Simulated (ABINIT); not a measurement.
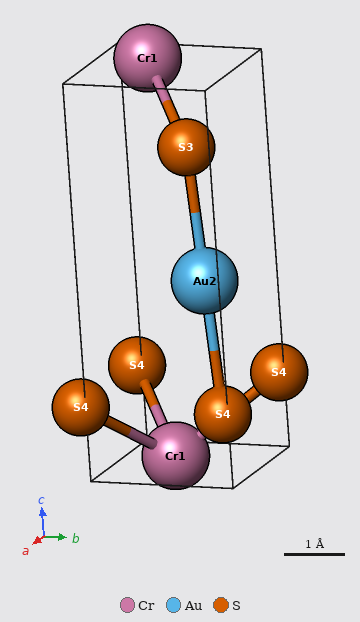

**Figure 1.** The structure as given in the input (ball-and-stick view of the reduced cell, seen slightly off an axis; atoms are numbered from 1 in the order of the input). An atom can appear more than once, as a periodic image. Near neighbours in the periodic cell (some may lie outside the picture): Cr has 6 S at 2.37 to 2.38 Å; Au has 2 S at 2.31 Å; S has 1 Au at 2.31 Å and 3 Cr at 2.37 to 2.38 Å.

Run report: CrAuS₂, hubbard response calculation (part 1 of 4)

- system: CrAuS₂ (4 atoms in the cell)
- method: Kohn-Sham DFT of a periodic cell, LDA-PZ, DFT+U, JTH PAW LDA v2.0, spin-polarised (ABINIT 10.8.3)

The structure derives from an entry of the Crystallography Open Database.

Input file
```
# Datasets
ndtset 3

# Pseudopotentials
pp_dirpath "./"
pseudos "Cr.LDA_PW-JTH.xml, Au.LDA_PW-JTH.xml, S.LDA_PW-JTH.xml"

# Structure
structure "poscar:POSCAR"
natom 4

# Plane-wave basis
ecut 23.0
pawecutdg 45.0

# k points
kptopt 2
ngkpt 4 4 4
nshiftk 1
shiftk 0.0 0.0 0.0

# Exchange and correlation
ixc -1009

# Bands and occupations
nband 24
occopt 3
tsmear 0.00183747

# Spin
nsppol 2
spinat
     0.0000000000     0.0000000000     3.0000000000
     0.0000000000     0.0000000000     0.0000000000
     0.0000000000     0.0000000000     0.0000000000
     0.0000000000     0.0000000000     0.0000000000
nsym 1

# DFT+U
usepawu 1
lpawu 2 -1 -1
upawu 0.0 0.0 0.0 eV
jpawu 0.0 0.0 0.0 eV
dmatpuopt 3

# SCF cycle
nstep 120
nline 3
tolvrs 1.0e-9

# Output
prteig 0
prtebands 0
prtden 0
prtwf 0

# Linear response
irdwfk 1
macro_uj 1
pawujat 1
pawujv1 -0.1 eV
pawujv2 0.05 eV
pawujv3 0.1 eV
```

File POSCAR
```
CrAuS2
1.0
    1.7411500000      1.0052534212      7.1543333333
   -1.7411500000      1.0052534212      7.1543333333
    0.0000000000     -2.0105068424      7.1543333333
Cr Au S
1 1 2
Direct
    0.6667333333      0.6667333333      0.6667333333  Cr
    0.1673000000      0.1673000000      0.1673000000  Au
    0.2747000000      0.2747000000      0.2747000000  S
    0.0597000000      0.0597000000      0.0597000000  S
```

File gs.abi
```
# Pseudopotentials
pp_dirpath "./"
pseudos "Cr.LDA_PW-JTH.xml, Au.LDA_PW-JTH.xml, S.LDA_PW-JTH.xml"

# Structure
structure "poscar:POSCAR"
natom 4

# Plane-wave basis
ecut 23.0
pawecutdg 45.0

# k points
kptopt 2
ngkpt 4 4 4
nshiftk 1
shiftk 0.0 0.0 0.0

# Exchange and correlation
ixc -1009

# Bands and occupations
nband 24
occopt 3
tsmear 0.00183747

# Spin
nsppol 2
spinat
     0.0000000000     0.0000000000     3.0000000000
     0.0000000000     0.0000000000     0.0000000000
     0.0000000000     0.0000000000     0.0000000000
     0.0000000000     0.0000000000     0.0000000000
nsym 1

# DFT+U
usepawu 1
lpawu 2 -1 -1
upawu 0.0 0.0 0.0 eV
jpawu 0.0 0.0 0.0 eV
dmatpuopt 3

# SCF cycle
nstep 120
nline 3
tolvrs 1.0e-9

# Output
prteig 0
prtebands 0
prtden 0
```

Launch command:
```bash
abinit gs.abi > log 2>&1
ln -s gso_WFK runi_DS1_WFK
ln -s gso_WFK runi_DS2_WFK
ln -s gso_WFK runi_DS3_WFK
abinit run.abi > log 2>&1
lruj runo_DS1_LRUJ.nc runo_DS2_LRUJ.nc runo_DS3_LRUJ.nc > lruj.log 2>&1
```

What the program printed
```
.Version 10.8.3 of ABINIT
 DATASET    1 : space group P1 (#  1); Bravais aP (primitive triclinic)
================================================================================
 Values of the parameters that define the memory need for DATASET  1.
     intxc =       0    ionmov =       0      iscf =      17    lmnmax =      18
     lnmax =       6     mgfft =      64  mpssoang =       3    mqgrid =    3001
     natom =       4  nloc_mem =       2    nspden =       2   nspinor =       1
    nsppol =       2      nsym =       1    n1xccc =       1    ntypat =       3
    occopt =       3   xclevel =       1
       mpw =        2682          nfft =      262144          nkpt =          36
 PAW method is used; the additional fine FFT grid is defined by:
   mgfftf=        90    nfftf =    729000
================================================================================
================================================================================

 DATASET    2 : space group P1 (#  1); Bravais aP (primitive triclinic)
================================================================================
 Values of the parameters that define the memory need for DATASET  2.
     intxc =       0    ionmov =       0      iscf =      17    lmnmax =      18
     lnmax =       6     mgfft =      64  mpssoang =       3    mqgrid =    3001
     natom =       4  nloc_mem =       2    nspden =       2   nspinor =       1
    nsppol =       2      nsym =       1    n1xccc =       1    ntypat =       3
    occopt =       3   xclevel =       1
       mpw =        2682          nfft =      262144          nkpt =          36
 PAW method is used; the additional fine FFT grid is defined by:
   mgfftf=        90    nfftf =    729000
================================================================================
================================================================================

 DATASET    3 : space group P1 (#  1); Bravais aP (primitive triclinic)
================================================================================
 Values of the parameters that define the memory need for DATASET  3.
     intxc =       0    ionmov =       0      iscf =      17    lmnmax =      18
     lnmax =       6     mgfft =      64  mpssoang =       3    mqgrid =    3001
     natom =       4  nloc_mem =       2    nspden =       2   nspinor =       1
    nsppol =       2      nsym =       1    n1xccc =       1    ntypat =       3
    occopt =       3   xclevel =       1
       mpw =        2682          nfft =      262144          nkpt =          36
 PAW method is used; the additional fine FFT grid is defined by:
   mgfftf=        90    nfftf =    729000
================================================================================
================================================================================

--------------------------------------------------------------------------------
------------- Echo of variables that govern the present computation ------------
--------------------------------------------------------------------------------
 -outvars: echo values of preprocessed input variables --------
            acell      1.0000000000E+00  1.0000000000E+00  1.0000000000E+00 Bohr
              amu      5.19961000E+01  1.96966540E+02  3.20660000E+01
         atvshift1      -0.00367   -0.00367   -0.00367   -0.00367   -0.00367
                        -0.00367   -0.00367   -0.00367   -0.00367   -0.00367
                         0.00000    0.00000    0.00000    0.00000    0.00000
                         0.00000    0.00000    0.00000    0.00000    0.00000
                         0.00000    0.00000    0.00000    0.00000    0.00000
                         0.00000    0.00000    0.00000    0.00000    0.00000
                         0.00000    0.00000    0.00000    0.00000    0.00000
                         0.00000    0.00000    0.00000    0.00000    0.00000
         atvshift2       0.00184    0.00184    0.00184    0.00184    0.00184
                         0.00184    0.00184    0.00184    0.00184    0.00184
                         0.00000    0.00000    0.00000    0.00000    0.00000
                         0.00000    0.00000    0.00000    0.00000    0.00000
                         0.00000    0.00000    0.00000    0.00000    0.00000
                         0.00000    0.00000    0.00000    0.00000    0.00000
                         0.00000    0.00000    0.00000    0.00000    0.00000
                         0.00000    0.00000    0.00000    0.00000    0.00000
         atvshift3       0.00367    0.00367    0.00367    0.00367    0.00367
                         0.00367    0.00367    0.00367    0.00367    0.00367
                         0.00000    0.00000    0.00000    0.00000    0.00000
                         0.00000    0.00000    0.00000    0.00000    0.00000
                         0.00000    0.00000    0.00000    0.00000    0.00000
                         0.00000    0.00000    0.00000    0.00000    0.00000
                         0.00000    0.00000    0.00000    0.00000    0.00000
                         0.00000    0.00000    0.00000    0.00000    0.00000
           diemix      4.50000000E-01
        dmatpuopt           3
             ecut      2.30000000E+01 Hartree
           irdwfk           1
              ixc       -1009
           jdtset        1    2    3
           kptopt           2
         kptrlatt        4    0    0      0    4    0      0    0    4
          kptrlen      2.63223732E+01
            lpawu           2      -1      -1
         macro_uj        1
            natom           4
            nband          24
        natvshift        5
           ndtset           3
            ngfft          64      64      64
          ngfftdg          90      90      90
             nkpt          36
            nline           3
           nspden           2
           nsppol           2
            nstep         120
             nsym           1
           ntypat           3
           occopt           3
        pawecutdg      4.50000000E+01 Hartree
           pawujv1    -3.6749322176E-03 Hartree
           pawujv2     1.8374661088E-03 Hartree
           pawujv3     3.6749322176E-03 Hartree
           prtden           0
        prtebands           0
           prteig           0
            prtwf           0
            rprim      3.2902966441E+00  1.8996536532E+00  1.3519730613E+01
                      -3.2902966441E+00  1.8996536532E+00  1.3519730613E+01
                       0.0000000000E+00 -3.7993073064E+00  1.3519730613E+01
          spgroup           1
           spinat      0.0000000000E+00  0.0000000000E+00  3.0000000000E+00
                       0.0000000000E+00  0.0000000000E+00  0.0000000000E+00
                       0.0000000000E+00  0.0000000000E+00  0.0000000000E+00
                       0.0000000000E+00  0.0000000000E+00  0.0000000000E+00
           tolvrs      1.00000000E-09
           tsmear      1.83747000E-03 Hartree
            typat      1  2  3  3
          usepawu           1
           useylm           1
           xangst      9.0744075317E-17  4.4340709515E-17  1.4310097533E+01
                       4.1991260504E-19  7.1738203908E-18  3.5907599000E+00
                       2.0169230324E-17 -3.1659552197E-17  5.8958861000E+00
                       3.0557405751E-18 -3.1056017649E-18  1.2813411000E+00
            xcart      1.7148144990E-16  8.3791797212E-17  2.7042165172E+01
                       7.9351982034E-19  1.3556555815E-17  6.7855527949E+00
                       3.8114321483E-17 -5.9827882922E-17  1.1141609998E+01
                       5.7745127988E-18 -5.8687367917E-18  2.4213837529E+00
             xred      6.6673333330E-01  6.6673333330E-01  6.6673333330E-01
                       1.6730000000E-01  1.6730000000E-01  1.6730000000E-01
                       2.7470000000E-01  2.7470000000E-01  2.7470000000E-01
                       5.9700000000E-02  5.9700000000E-02  5.9700000000E-02
            znucl       24.00000   79.00000   16.00000

================================================================================

 chkinp: Checking input parameters for consistency, jdtset=   1.

 chkinp: Checking input parameters for consistency, jdtset=   2.

 chkinp: Checking input parameters for consistency, jdtset=   3.

================================================================================
== DATASET  1 ==================================================================

--- !DatasetInfo
iteration_state: {dtset: 1, }
dimensions: {natom: 4, nkpt: 36, mband: 24, nsppol: 2, nspinor: 1, nspden: 2, mpw: 2682, }
cutoff_energies: {ecut:  23.0, pawecutdg:  45.0, }
electrons: {nelect:   3.70000000E+01, charge:   0.00000000E+00, occopt:   3.00000000E+00, tsmear:   1.83747000E-03, }
meta: {optdriver: 0, ionmov: 0, optcell: 0, iscf: 17, paral_kgb: 0, }
...

 Real(R)+Recip(G) space primitive vectors, cartesian coordinates (Bohr,Bohr^-1):
 R(1)=  3.2902966  1.8996537 13.5197306  G(1)=  0.1519620  0.0877353  0.0246553
 R(2)= -3.2902966  1.8996537 13.5197306  G(2)= -0.1519620  0.0877353  0.0246553
 R(3)=  0.0000000 -3.7993073 13.5197306  G(3)=  0.0000000 -0.1754706  0.0246553
 Unit cell volume ucvol=  5.0702430E+02 bohr^3
 Angles (23,13,12)=  2.71000696E+01  2.71000696E+01  2.71000696E+01 degrees

 Coarse grid specifications (used for wave-functions):

 getcut: wavevector=  0.0000  0.0000  0.0000  ngfft=  64  64  64
         ecut(hartree)=     23.000   => boxcut(ratio)=   2.11255

 Fine grid specifications (used for densities):

 getcut: wavevector=  0.0000  0.0000  0.0000  ngfft=  90  90  90
         ecut(hartree)=     45.000   => boxcut(ratio)=   2.12227

--- Pseudopotential description ------------------------------------------------
- pspini: atom type   1  psp file is ./Cr.LDA_PW-JTH.xml
 Pseudopotential format is: paw10
 basis_size (lnmax)=  6 (lmn_size= 18), orbitals=   0   0   1   1   2   2
 Spheres core radius: rc_sph= 2.10817612
 Shapefunction is SIN type: shapef(r)=[sin(pi*r/rshp)/(pi*r/rshp)]**2
 Radius for shape functions =  1.80035846
 Compensation charge density is not taken into account in XC energy/potential

- pspini: atom type   2  psp file is ./Au.LDA_PW-JTH.xml
 Pseudopotential format is: paw10
 basis_size (lnmax)=  6 (lmn_size= 18), orbitals=   0   0   1   1   2   2
 Spheres core radius: rc_sph= 2.50869560
 Shapefunction is SIN type: shapef(r)=[sin(pi*r/rshp)/(pi*r/rshp)]**2
 Radius for shape functions =  2.26305713
 Compensation charge density is not taken into account in XC energy/potential

- pspini: atom type   3  psp file is ./S.LDA_PW-JTH.xml
 Pseudopotential format is: paw10
 basis_size (lnmax)=  4 (lmn_size=  8), orbitals=   0   0   1   1
 Spheres core radius: rc_sph= 1.90380259
 Shapefunction is SIN type: shapef(r)=[sin(pi*r/rshp)/(pi*r/rshp)]**2
 Radius for shape functions =  1.40128485
 Compensation charge density is not taken into account in XC energy/potential

   2.45272113E+03                                ecore*ucvol(ha*bohr**3)
--------------------------------------------------------------------------------

-inwffil : will read wavefunctions from disk file runi_DS1_WFK

 ******************************************
 DFT+U Method used: FLL
 ******************************************

================================================================================

--- !BeginCycle
iteration_state: {dtset: 1, }
solver: {iscf: 17, nstep: 120, nline: 3, wfoptalg: 10, }
tolerances: {tolvrs: 1.00E-09, }
...

     iter   Etot(hartree)      deltaE(h)  residm     nres2   difmagsph maxmagsph
 ETOT  1  -142.64774943582    -1.426E+02 1.410E-05 1.788E-01 2.620E+00 2.620E+00
 ETOT  2  -142.64775216944    -2.734E-06 1.303E-05 2.495E-01 1.404E-02 2.606E+00
 ETOT  3  -142.64769482775     5.734E-05 2.547E-05 1.075E-02 6.480E-03 2.612E+00
 ETOT  4  -142.64769627928    -1.452E-06 1.049E-05 3.040E-03 2.341E-04 2.612E+00
 ETOT  5  -142.64769577652     5.028E-07 2.023E-05 1.906E-04 6.691E-04 2.613E+00
 ETOT  6  -142.64769581112    -3.460E-08 8.874E-06 1.419E-04 4.646E-05 2.613E+00
 ETOT  7  -142.64769581067     4.542E-10 1.726E-05 1.208E-04 3.104E-05 2.613E+00
 ETOT  8  -142.64769579739     1.327E-08 7.539E-06 1.211E-05 1.107E-05 2.613E+00
 ETOT  9  -142.64769579742    -2.373E-11 1.470E-05 6.540E-06 5.070E-06 2.613E+00
 ETOT 10  -142.64769579730     1.148E-10 6.413E-06 6.386E-06 1.447E-06 2.613E+00
 ETOT 11  -142.64769579627     1.036E-09 1.251E-05 1.946E-06 1.288E-06 2.613E+00
 ETOT 12  -142.64769579598     2.894E-10 5.446E-06 2.929E-07 6.637E-06 2.613E+00
 ETOT 13  -142.64769579603    -5.309E-11 1.064E-05 4.587E-08 2.706E-06 2.613E+00
 ETOT 14  -142.64769579605    -2.294E-11 4.624E-06 3.498E-08 5.109E-07 2.613E+00
 ETOT 15  -142.64769579607    -1.680E-11 9.033E-06 2.895E-08 3.905E-06 2.613E+00
 ETOT 16  -142.64769579607     2.331E-12 3.922E-06 9.202E-09 8.721E-07 2.613E+00
 ETOT 17  -142.64769579607    -7.418E-12 7.661E-06 6.034E-09 2.363E-07 2.613E+00
 ETOT 18  -142.64769579608    -9.805E-12 3.322E-06 4.424E-09 1.085E-06 2.613E+00
 ETOT 19  -142.64769579609    -3.098E-12 6.492E-06 1.938E-09 5.325E-07 2.613E+00
 ETOT 20  -142.64769579609    -2.359E-12 2.813E-06 7.851E-10 3.020E-07 2.613E+00

 At SCF step   20       nres2   =  7.85E-10 < tolvrs=  1.00E-09 =>converged.

 Cartesian components of stress tensor (hartree/bohr^3)
  sigma(1 1)=  1.31929941E-04  sigma(3 2)=  1.17174678E-10
  sigma(2 2)=  1.31929883E-04  sigma(3 1)= -2.10528034E-11
  sigma(3 3)=  2.39629960E-04  sigma(2 1)= -1.11748299E-11

--- !ResultsGS
iteration_state: {dtset: 1, }
comment   : Summary of ground state results
lattice_vectors:
- [  3.2902966,   1.8996537,  13.5197306, ]
- [ -3.2902966,   1.8996537,  13.5197306, ]
- [  0.0000000,  -3.7993073,  13.5197306, ]
lattice_lengths: [  14.04343,   14.04343,   14.04343, ]
lattice_angles: [ 27.100,  27.100,  27.100, ] # degrees, (23, 13, 12)
lattice_volume:   5.0702430E+02
convergence: {deltae: -2.359E-12, res2:  7.851E-10, residm:  2.813E-06, diffor: null, }
etotal    :  -1.42647696E+02
entropy   :   0.00000000E+00
fermie    :   2.11423389E-01
cartesian_stress_tensor: # hartree/bohr^3
- [  1.31929941E-04,  -1.11748299E-11,  -2.10528034E-11, ]
- [ -1.11748299E-11,   1.31929883E-04,   1.17174678E-10, ]
- [ -2.10528034E-11,   1.17174678E-10,   2.39629960E-04, ]
pressure_GPa:  -4.9377E+00
xred      :
- [  6.6673E-01,   6.6673E-01,   6.6673E-01, Cr]
- [  1.6730E-01,   1.6730E-01,   1.6730E-01, Au]
- [  2.7470E-01,   2.7470E-01,   2.7470E-01,  S]
- [  5.9700E-02,   5.9700E-02,   5.9700E-02,  S]
cartesian_forces: # hartree/bohr
- [ -2.42233595E-08,  -2.73330677E-09,   2.26226869E-03, ]
- [  9.15804470E-09,   2.03701397E-09,  -8.08386703E-04, ]
- [  6.08498155E-09,   6.99546683E-09,   2.64078796E-03, ]
- [  8.98033328E-09,  -6.29917404E-09,  -4.09466995E-03, ]
force_length_stats: {min:   8.08386703E-04, max:   4.09466995E-03, mean:   2.45152832E-03, }
...

 Integrated electronic and magnetization densities in atomic spheres:
 ------------------------------------------------------------------------------------------------------------
 Radius=ratsph(iatom), smearing ratsm=  0.0000. Diff(up-dn)=approximate z local magnetic moment.
    Atom    Radius    up_density   dn_density  Total(up+dn)  Diff(up-dn)
    1 Cr   2.10818     7.341365     4.728314     12.069679     2.613051
    2 Au   2.50870     4.764754     4.736377      9.501131     0.028378
    3  S   1.90380     1.794076     1.812307      3.606382    -0.018231
    4  S   1.90380     1.791205     1.808405      3.599611    -0.017200
```

A run of the ABINIT calculation behind this (4 atoms in its input) needed 51 min of wall time on one thread of Arm Neoverse V1. The host was shared, so the time is rough.
